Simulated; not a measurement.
# Magnetic order in a calculation of SrMnSbF

SrMnSbF (space group P4/nmm, No. 129). Collinear spins, PBEsol. Arrows show the moments; their direction in space is only a way to draw them. Other atoms are drawn small. Thin lines mark a cell that repeats in the calculation.

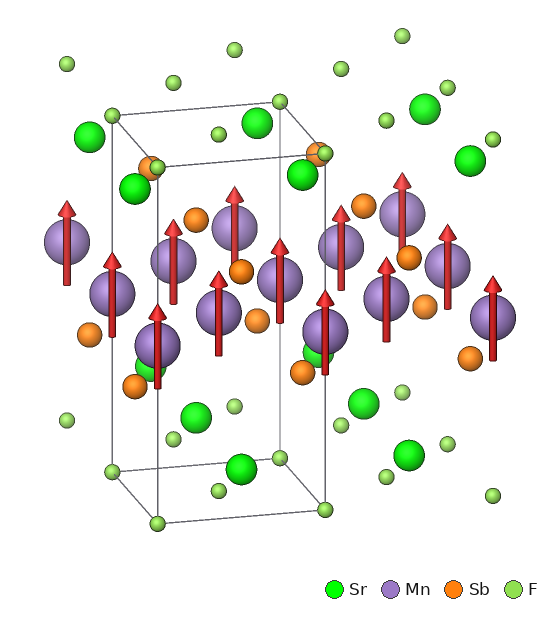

The Mn atoms carry 4.07 μB each, as the program attributes them to the atoms. All Mn moments point the same way: the order is ferromagnetic. Without a Hubbard U, PBEsol tends to make the moments of such a compound too small and may leave it a metal where the real one insulates. One run doesn't tell whether another order has a lower energy.

Cost of the run (SCF, PBEsol, spin-polarised, SrMnSbF, 8 atoms, k-mesh 10×10×6, cutoff 420 eV): 48 s of wall time on 4 threads of Arm Neoverse V2, shared host.
